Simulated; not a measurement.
Molecular dynamics of C₄H₇F₃ (part 1 of 3)

- system: C₄H₇F₃, SMILES FCCCC(F)F
- method: RKS PBE-d3bj/6-31G*

The geometry comes from this level: PBE0-D4/def2-TZVP.

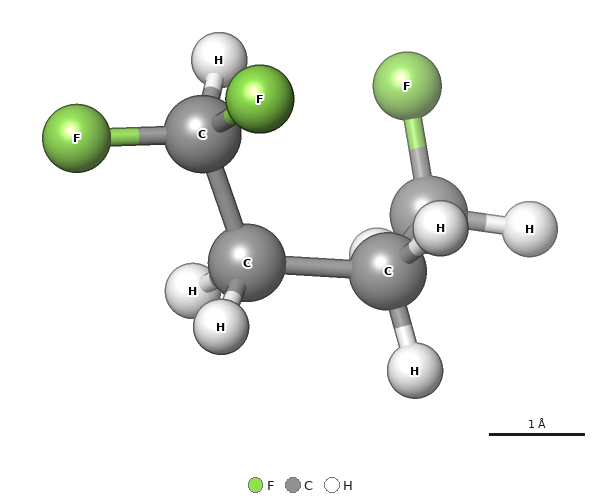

Figure 1. The starting structure (ball-and-stick view, seen at a tilt). Bond lengths as drawn: C–C 1.51 to 1.52 Å, C–F 1.36 to 1.39 Å and C–H 1.09 to 1.10 Å.

**The input**
```yaml
crystal:
  periodic: [false, false, false]
  atoms:
    - {symbol: F, position_ang: [-0.227400, 0.916046, -1.844070]}
    - {symbol: C, position_ang: [-0.636716, -0.378260, -1.552909]}
    - {symbol: C, position_ang: [0.113692, -0.928690, -0.367462]}
    - {symbol: C, position_ang: [-0.136940, -0.196731, 0.944569]}
    - {symbol: C, position_ang: [0.562674, 1.132888, 1.058123]}
    - {symbol: F, position_ang: [0.295656, 1.677136, 2.277066]}
    - {symbol: F, position_ang: [1.911283, 0.955598, 0.990061]}
    - {symbol: H, position_ang: [-0.457542, -0.984546, -2.445197]}
    - {symbol: H, position_ang: [-1.714332, -0.340809, -1.359966]}
    - {symbol: H, position_ang: [1.184590, -0.946288, -0.588905]}
    - {symbol: H, position_ang: [-0.197335, -1.972377, -0.254226]}
    - {symbol: H, position_ang: [0.212178, -0.801078, 1.786582]}
    - {symbol: H, position_ang: [-1.207426, -0.023289, 1.091746]}
    - {symbol: H, position_ang: [0.284719, 1.861100, 0.293589]}
basis:
  gaussian: {orbitals: "6-31G*"}
hamiltonian: {xc: {name: PBE}, dispersion: d3bj}
md: {timestep: 0.5 fs, n_steps: 30, ensemble: nvt_nose_hoover, temperature: 700, initial_velocities: maxwell_boltzmann, seed: 56}
```

Launched with:
```bash
dft run in.yaml --threads 4 --pin off --events-out ev --progress --plain --max-ram 11315MiB
```

**Log**
```
Functional definition: PBE
  name "PBE"
  cite "Perdew, Burke & Ernzerhof, Phys. Rev. Lett. 77, 3865 (1996) doi:10.1103/PhysRevLett.77.3865"
  parent pbe
  parameter kappa = 0.804
  parameter beta = 0.06672455060314922
  exchange = pbe_x(kappa = kappa, mu = beta*pi^2/3)
  correlation = pbe_c(beta = beta)
1356 factors; their error is unknown
mean field evaluation 1: about -12392.1664 eV, gradient 5.6e1 eV
mean field evaluation 2: about -12386.7641 eV, gradient 7.2e1 eV
mean field evaluation 4: about -12399.0636 eV, gradient 3.2e0 eV
mean field evaluation 8: about -12399.0725 eV, gradient 5.8e-2 eV
mean field evaluation 16: about -12398.9621 eV, gradient 7.5e-4 eV
mean field -12398.96209722 eV, -455.6534527546 hartree, gradient 4.0e-5 eV, S^2 0.000000; 0 other end points of the search recorded, 0 dependent functions left out
the calculation of the forces begins
reference -12398.96211770 eV, -455.6534535069 hartree; 29, 29 occupied and 90, 90 virtual orbitals, 1356 factors
md step     0: t =     0.00 fs  T =   700.0 K  F+E_penalty+E_count = -12399.23103314 eV  E_kin = 1.085784 eV  conserved = -12398.14524915 eV  (28 SCF iters)
these checks for a lower state are left out or cut short: starts, cluster_reference, orbital_swaps, neighbouring_geometries, increment
1356 factors; their error is unknown
mean field -12398.93797185 eV, -455.6525661634 hartree, gradient 1.2e-5 eV, S^2 0.000000; 0 other end points of the search recorded, 0 dependent functions left out
the calculation of the forces begins
reference -12398.93799228 eV, -455.6525669143 hartree; 29, 29 occupied and 90, 90 virtual orbitals, 1356 factors
md step     1: t =     0.50 fs  T =   684.4 K  F+E_penalty+E_count = -12399.20643377 eV  E_kin = 1.061592 eV  conserved = -12398.14484158 eV  (30 SCF iters)
[... from here on the SCF iterations and repeated set-up lines of each step are left out, up to the last step ...]
md step     2: t =     1.00 fs  T =   650.6 K  F+E_penalty+E_count = -12399.15311938 eV  E_kin = 1.009128 eV  conserved = -12398.14399271 eV  (30 SCF iters)
md step     3: t =     1.50 fs  T =   606.9 K  F+E_penalty+E_count = -12399.08440966 eV  E_kin = 0.941403 eV  conserved = -12398.14301331 eV  (30 SCF iters)
md step     4: t =     2.00 fs  T =   563.0 K  F+E_penalty+E_count = -12399.01549118 eV  E_kin = 0.873210 eV  conserved = -12398.14229830 eV  (31 SCF iters)
md step     5: t =     2.50 fs  T =   525.7 K  F+E_penalty+E_count = -12398.95745360 eV  E_kin = 0.815382 eV  conserved = -12398.14210669 eV  (30 SCF iters)
md step     6: t =     3.00 fs  T =   497.1 K  F+E_penalty+E_count = -12398.91338612 eV  E_kin = 0.771038 eV  conserved = -12398.14240984 eV  (32 SCF iters)
md step     7: t =     3.50 fs  T =   474.4 K  F+E_penalty+E_count = -12398.87873648 eV  E_kin = 0.735897 eV  conserved = -12398.14293718 eV  (32 SCF iters)
md step     8: t =     4.00 fs  T =   452.6 K  F+E_penalty+E_count = -12398.84530496 eV  E_kin = 0.702081 eV  conserved = -12398.14336851 eV  (31 SCF iters)
md step     9: t =     4.50 fs  T =   427.3 K  F+E_penalty+E_count = -12398.80607712 eV  E_kin = 0.662763 eV  conserved = -12398.14351462 eV  (31 SCF iters)
md step    10: t =     5.00 fs  T =   396.6 K  F+E_penalty+E_count = -12398.75825243 eV  E_kin = 0.615155 eV  conserved = -12398.14336218 eV  (32 SCF iters)
md step    11: t =     5.50 fs  T =   361.7 K  F+E_penalty+E_count = -12398.70366169 eV  E_kin = 0.560986 eV  conserved = -12398.14301251 eV  (32 SCF iters)
md step    12: t =     6.00 fs  T =   325.7 K  F+E_penalty+E_count = -12398.64737890 eV  E_kin = 0.505202 eV  conserved = -12398.14259234 eV  (32 SCF iters)
md step    13: t =     6.50 fs  T =   292.8 K  F+E_penalty+E_count = -12398.59582625 eV  E_kin = 0.454129 eV  conserved = -12398.14219603 eV  (31 SCF iters)
md step    14: t =     7.00 fs  T =   266.9 K  F+E_penalty+E_count = -12398.55526453 eV  E_kin = 0.413978 eV  conserved = -12398.14187420 eV  (31 SCF iters)
md step    15: t =     7.50 fs  T =   251.4 K  F+E_penalty+E_count = -12398.53089065 eV  E_kin = 0.389917 eV  conserved = -12398.14165501 eV  (31 SCF iters)
md step    16: t =     8.00 fs  T =   248.5 K  F+E_penalty+E_count = -12398.52626737 eV  E_kin = 0.385479 eV  conserved = -12398.14157338 eV  (32 SCF iters)
md step    17: t =     8.50 fs  T =   259.1 K  F+E_penalty+E_count = -12398.54268308 eV  E_kin = 0.401900 eV  conserved = -12398.14168564 eV  (32 SCF iters)
md step    18: t =     9.00 fs  T =   281.9 K  F+E_penalty+E_count = -12398.57828850 eV  E_kin = 0.437287 eV  conserved = -12398.14204266 eV  (50 SCF iters)
md step    19: t =     9.50 fs  T =   313.3 K  F+E_penalty+E_count = -12398.62738703 eV  E_kin = 0.485955 eV  conserved = -12398.14263959 eV  (31 SCF iters)
md step    20: t =    10.00 fs  T =   347.3 K  F+E_penalty+E_count = -12398.68063073 eV  E_kin = 0.538667 eV  conserved = -12398.14337026 eV  (31 SCF iters)
md step    21: t =    10.50 fs  T =   376.7 K  F+E_penalty+E_count = -12398.72676371 eV  E_kin = 0.584374 eV  conserved = -12398.14402842 eV  (32 SCF iters)
md step    22: t =    11.00 fs  T =   395.4 K  F+E_penalty+E_count = -12398.75583946 eV  E_kin = 0.613366 eV  conserved = -12398.14437309 eV  (32 SCF iters)
md step    23: t =    11.50 fs  T =   400.2 K  F+E_penalty+E_count = -12398.76287851 eV  E_kin = 0.620822 eV  conserved = -12398.14423928 eV  (31 SCF iters)
md step    24: t =    12.00 fs  T =   392.7 K  F+E_penalty+E_count = -12398.75027072 eV  E_kin = 0.609100 eV  conserved = -12398.14364960 eV  (31 SCF iters)
md step    25: t =    12.50 fs  T =   378.6 K  F+E_penalty+E_count = -12398.72730357 eV  E_kin = 0.587234 eV  conserved = -12398.14284947 eV  (31 SCF iters)
md step    26: t =    13.00 fs  T =   365.7 K  F+E_penalty+E_count = -12398.70634884 eV  E_kin = 0.567216 eV  conserved = -12398.14221549 eV  (31 SCF iters)
md step    27: t =    13.50 fs  T =   360.1 K  F+E_penalty+E_count = -12398.69717111 eV  E_kin = 0.558517 eV  conserved = -12398.14204728 eV  (31 SCF iters)
md step    28: t =    14.00 fs  T =   363.4 K  F+E_penalty+E_count = -12398.70241642 eV  E_kin = 0.563744 eV  conserved = -12398.14238807 eV  (31 SCF iters)
md step    29: t =    14.50 fs  T =   372.6 K  F+E_penalty+E_count = -12398.71693059 eV  E_kin = 0.577977 eV  conserved = -12398.14301114 eV  (31 SCF iters)
these checks for a lower state are left out or cut short: starts, cluster_reference, orbital_swaps, neighbouring_geometries, increment
1356 factors; their error is unknown
mean field evaluation 256: about -12398.4733 eV, gradient 1.5e-5 eV
mean field -12398.47325535 eV, -455.6354881471 hartree, gradient 1.5e-5 eV, S^2 0.000000; 0 other end points of the search recorded, 0 dependent functions left out
the calculation of the forces begins
reference -12398.47327634 eV, -455.6354889186 hartree; 29, 29 occupied and 90, 90 virtual orbitals, 1356 factors
1356 factors; their error is unknown
mean field -12398.47325535 eV, -455.6354881471 hartree, gradient 1.5e-5 eV, S^2 0.000000; 1 other end points of the search recorded, 0 dependent functions left out
the calculation of the forces begins
reference -12398.47327634 eV, -455.6354889186 hartree; 29, 29 occupied and 90, 90 virtual orbitals, 1356 factors
md step    30: t =    15.00 fs  T =   381.6 K  F+E_penalty+E_count = -12398.73108620 eV  E_kin = 0.591920 eV  conserved = -12398.14358778 eV  (50 SCF iters)
```

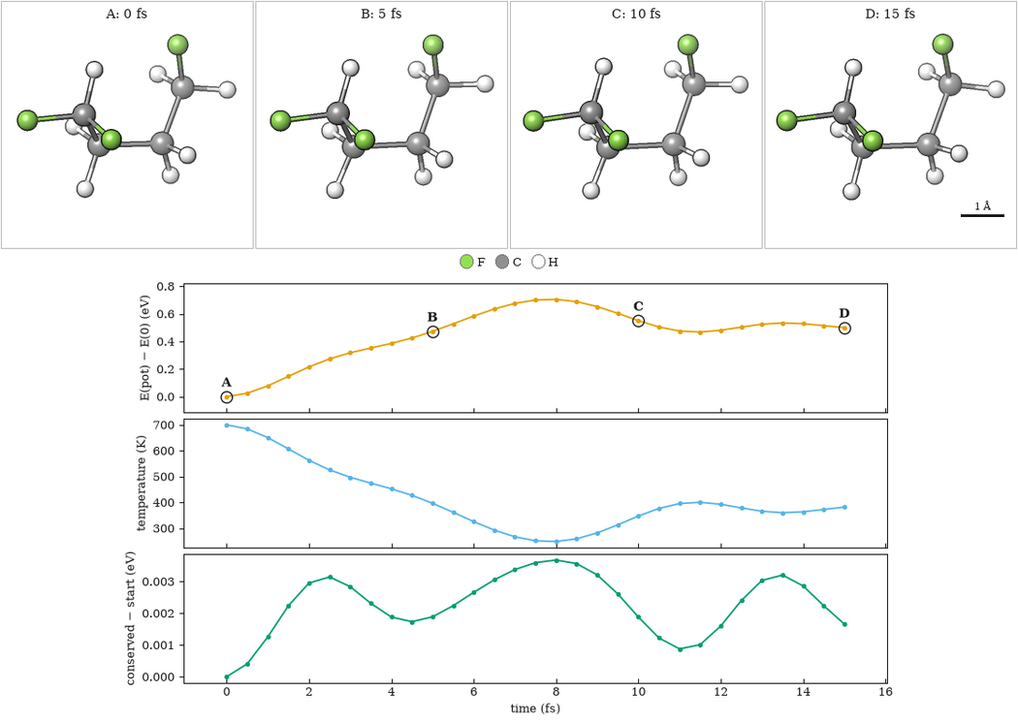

Figure 2. Frames of the molecular dynamics (ball-and-stick, seen at a tilt) above the curves, on which the letters mark them. The trajectory kept here has 31 frames over 15 fs. The temperature starts at 700 K, ranges from 249 to 700 K and averages 343 K over the second half. The potential energy ends 0.500 eV above its first value. The conserved quantity stays within 0.0037 eV. After an unweighted best fit of the last frame on the first, the root-mean-square displacement is 0.12 Å.

```
Total energy: -12398.73110719 eV, -455.6449640274 hartree
Atom 0 at    -0.225312     0.905903    -1.883147 Å, force    -0.442357    -0.651157    -0.283616 eV/Å
Atom 1 at    -0.704233    -0.411708    -1.692478 Å, force     2.138742    -0.745571     1.414377 eV/Å
Atom 2 at     0.108669    -1.010380    -0.424135 Å, force    -0.224559     1.861026    -0.927793 eV/Å
Atom 3 at    -0.087607    -0.226157     0.964217 Å, force    -1.435964     0.511426    -1.080621 eV/Å
Atom 4 at     0.514894     1.196704     1.094563 Å, force     1.673038    -1.064738     1.124350 eV/Å
Atom 5 at     0.357006     1.763333     2.376303 Å, force    -0.698725    -0.674670    -0.946525 eV/Å
Atom 6 at     1.892413     0.947450     1.042827 Å, force    -0.079373     0.421904    -0.522145 eV/Å
Atom 7 at    -0.498989    -1.083406    -2.580717 Å, force     0.032781     0.772319     0.441307 eV/Å
Atom 8 at    -1.769871    -0.409757    -1.517080 Å, force    -0.826990     0.287332     0.183936 eV/Å
Atom 9 at     1.171610    -1.032964    -0.785720 Å, force    -0.450617     0.035256     0.624218 eV/Å
Atom 10 at    -0.230341    -2.032948    -0.278872 Å, force    -0.093932    -0.536226     0.143994 eV/Å
Atom 11 at     0.398520    -0.801262     1.779846 Å, force    -0.477065     0.057796    -0.124990 eV/Å
Atom 12 at    -1.225856    -0.129068     1.082935 Å, force     1.184938    -0.339031     0.347244 eV/Å
Atom 13 at     0.265625     1.964424     0.364862 Å, force    -0.299915     0.064334    -0.393736 eV/Å
Dipole moment:    -0.369700    -0.464083    -0.264923 e Å
```

**Trajectory as extended XYZ (Å, eV, eV/Å), 31 frames, from step=0 to step=30**
```
14
Properties=species:S:1:pos:R:3:forces:R:3 step=0 time_fs=0.0 energy=-12399.23103 temperature=700.0
F    -0.2274    0.9160   -1.8441    0.2281   0.6222  -0.0786
C    -0.6367   -0.3783   -1.5529    0.0228   0.0357  -0.0315
C     0.1137   -0.9287   -0.3675   -0.1068  -0.1161   0.0412
C    -0.1369   -0.1967    0.9446    0.0170   0.0071  -0.0905
C     0.5627    1.1329    1.0581   -0.1501   0.0913  -0.1896
F     0.2957    1.6771    2.2771   -0.2786   0.3048   0.7396
F     1.9113    0.9556    0.9901    0.8189  -0.2068  -0.1646
H    -0.4575   -0.9845   -2.4452    0.0239  -0.3092  -0.3098
H    -1.7143   -0.3408   -1.3600   -0.4122  -0.0999   0.0917
H     1.1846   -0.9463   -0.5889    0.3531   0.0224  -0.0494
H    -0.1973   -1.9724   -0.2542   -0.0789  -0.3726   0.0468
H     0.2122   -0.8011    1.7866    0.1074  -0.1847   0.2844
H    -1.2074   -0.0233    1.0917   -0.3682   0.0171   0.0523
H     0.2847    1.8611    0.2936   -0.1763   0.1887  -0.3421
14
Properties=species:S:1:pos:R:3:forces:R:3 step=1 time_fs=0.5 energy=-12399.20643 temperature=684.4
F    -0.2271    0.9139   -1.8457    0.2009   0.7532  -0.0301
C    -0.6440   -0.3781   -1.5571    0.7876  -0.0695  -0.2075
C     0.1153   -0.9314   -0.3706   -0.0029   0.2160   0.0559
C    -0.1325   -0.1994    0.9467   -0.4210   0.2162  -0.1903
C     0.5657    1.1397    1.0576   -0.3700  -0.4623   0.1790
F     0.2983    1.6794    2.2807   -0.2818   0.3363   0.6511
F     1.9071    0.9552    0.9926    1.0526  -0.1786  -0.1969
H    -0.4508   -0.9687   -2.4608   -0.0228  -0.3605  -0.1749
H    -1.7093   -0.3422   -1.3809   -0.8905  -0.0926   0.2378
H     1.1915   -0.9588   -0.5865    0.1936   0.0750  -0.0903
H    -0.1949   -1.9629   -0.2500   -0.2009  -0.7412   0.0652
H     0.2018   -0.7983    1.7951    0.2246  -0.2473   0.3044
H    -1.2173   -0.0403    1.0933   -0.0048   0.0547  -0.0165
H     0.2855    1.8521    0.2956   -0.2647   0.5006  -0.5869
14
Properties=species:S:1:pos:R:3:forces:R:3 step=2 time_fs=1.0 energy=-12399.15312 temperature=650.6
F    -0.2268    0.9118   -1.8473    0.1704   0.8750   0.0196
C    -0.6511   -0.3780   -1.5614    1.5132  -0.1841  -0.3972
C     0.1170   -0.9342   -0.3737    0.1063   0.5031   0.0716
C    -0.1282   -0.2021    0.9489   -0.8255   0.3849  -0.2625
C     0.5687    1.1464    1.0572   -0.5907  -0.9668   0.5222
F     0.3009    1.6818    2.2844   -0.2837   0.3651   0.5560
F     1.9031    0.9547    0.9951    1.2826  -0.1504  -0.2291
H    -0.4440   -0.9537   -2.4769   -0.0781  -0.3940  -0.0140
H    -1.7063   -0.3439   -1.4012   -1.3243  -0.0862   0.3635
H     1.1988   -0.9711   -0.5843    0.0208   0.1271  -0.1272
H    -0.1929   -1.9552   -0.2455   -0.3099  -1.0627   0.0822
H     0.1920   -0.7961    1.8043    0.3247  -0.2854   0.2940
H    -1.2272   -0.0572    1.0947    0.3362   0.0997  -0.0804
H     0.2856    1.8443    0.2963   -0.3420   0.7748  -0.7987
14
Properties=species:S:1:pos:R:3:forces:R:3 step=3 time_fs=1.5 energy=-12399.08441 temperature=606.9
F    -0.2264    0.9098   -1.8489    0.1371   0.9849   0.0688
C    -0.6580   -0.3779   -1.5658    2.1258  -0.2967  -0.5774
C     0.1186   -0.9368   -0.3768    0.1961   0.7059   0.0959
C    -0.1241   -0.2047    0.9509   -1.1724   0.5080  -0.3040
C     0.5715    1.1529    1.0568   -0.8204  -1.3870   0.8023
F     0.3035    1.6841    2.2882   -0.2845   0.3905   0.4559
F     1.8992    0.9543    0.9975    1.5051  -0.1227  -0.2605
H    -0.4375   -0.9396   -2.4930   -0.1397  -0.4167   0.1596
H    -1.7066   -0.3458   -1.4207   -1.6459  -0.0830   0.4595
H     1.2062   -0.9832   -0.5824   -0.1512   0.1775  -0.1613
H    -0.1916   -1.9500   -0.2409   -0.3928  -1.2956   0.0914
H     0.1830   -0.7946    1.8143    0.4059  -0.2959   0.2480
H    -1.2362   -0.0738    1.0960    0.6321   0.1521  -0.1361
H     0.2848    1.8384    0.2950   -0.3951   0.9786  -0.9423
```

Run time: the run behind this (14 atoms in its input) took 43 s of wall time on 4 threads of Arm Neoverse V2. The host was shared with other jobs. The program was a development build.
